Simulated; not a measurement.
Single-point calculation, with input and output: NH2Te

- system: NH2Te, multiplicity 2
- method: UKS B3LYP-D4/def2-TZVPP

The geometry is a minimum found at another level. The geometry comes from this level: PBE0-D4/def2-TZVP.

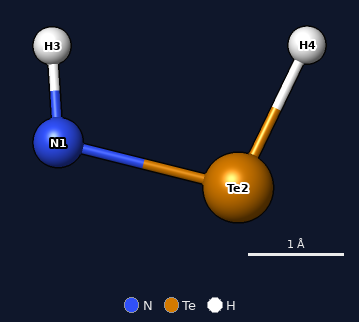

The structure (ball-and-stick view, seen on its broad side; atoms are numbered from 1 in the order of the input). Bond lengths as drawn: H–N 1.02 Å, H–Te 1.67 Å and N–Te 1.95 Å.

### Input file
```yaml
crystal:
  periodic: [false, false, false]
  atoms:
    - {symbol: N, position_ang: [0.155529, -1.111291, 0.374398]}
    - {symbol: Te, position_ang: [1.011699, 0.546383, -0.206467]}
    - {symbol: H, position_ang: [-0.856991, -0.961277, 0.344280]}
    - {symbol: H, position_ang: [-0.310237, 1.526196, -0.512211]}
basis:
  gaussian: {orbitals: def2-TZVPP}
magnetization: {spin_polarized: true, initial_magnetization: 1}
hamiltonian: {xc: {name: B3LYP}, dispersion: d4}
```

Run on 2 threads of Intel Xeon @ 2.50GHz, 11 GiB of memory available, shared host.

Launch command:
```bash
dft run in.yaml --threads 2 --pin off --events-out ev --progress --plain --max-ram 4352MiB
```

### The program's output
```
Functional definition: B3LYP
  name "B3LYP"
  cite "Stephens, Devlin, Chabalowski & Frisch, J. Phys. Chem. 98, 11623 (1994) doi:10.1021/j100096a001"
  cite "Becke, Phys. Rev. A 38, 3098 (1988) doi:10.1103/PhysRevA.38.3098"
  cite "Lee, Yang & Parr, Phys. Rev. B 37, 785 (1988) doi:10.1103/PhysRevB.37.785"
  cite "Vosko, Wilk & Nusair, Can. J. Phys. 58, 1200 (1980) doi:10.1139/p80-159"
  parameter a0 = 0.2
  parameter ax = 0.72
  parameter ac = 0.81
  exchange = (1 - a0 - ax)*slater_x + ax*b88_x + a0*exact_x
  correlation = (1 - ac)*vwn_rpa_c + ac*lyp_c
696 factors; their error is unknown
mean field evaluation 1: about -8804.4317 eV, gradient 5.3e1 eV
mean field evaluation 2: about -8696.4284 eV, gradient 1.2e2 eV
mean field evaluation 4: about -8816.5682 eV, gradient 1.1e1 eV
mean field evaluation 8: about -8817.0690 eV, gradient 3.5e-1 eV
mean field evaluation 16: about -8817.1688 eV, gradient 1.3e-3 eV
mean field -8817.16883006 eV, -324.0249780130 hartree, gradient 6.3e-5 eV, S^2 0.756563; 0 other end points of the search recorded, 0 dependent functions left out
reference -8817.16901681 eV, -324.0249848758 hartree; 17, 16 occupied and 92, 93 virtual orbitals, 696 factors
Total energy: -8817.26433921 eV, -324.0284879094 hartree
```

### Summary

```json
{"quantity": "outcome", "value": "converged"}
{"quantity": "total energy", "value": "−8817.2643 eV"}
{"quantity": "mean-field energy", "value": "−8817.1690 eV"}
{"quantity": "dispersion energy", "value": "−0.0953 eV"}
{"quantity": "⟨S²⟩", "value": "0.757"}
{"quantity": "SCF solution under orbital rotations", "value": "stable"}
{"quantity": "wall time", "value": "2.1 s (CPU time 3.9 s)"}
{"quantity": "peak memory", "value": "0.2 GiB"}
```
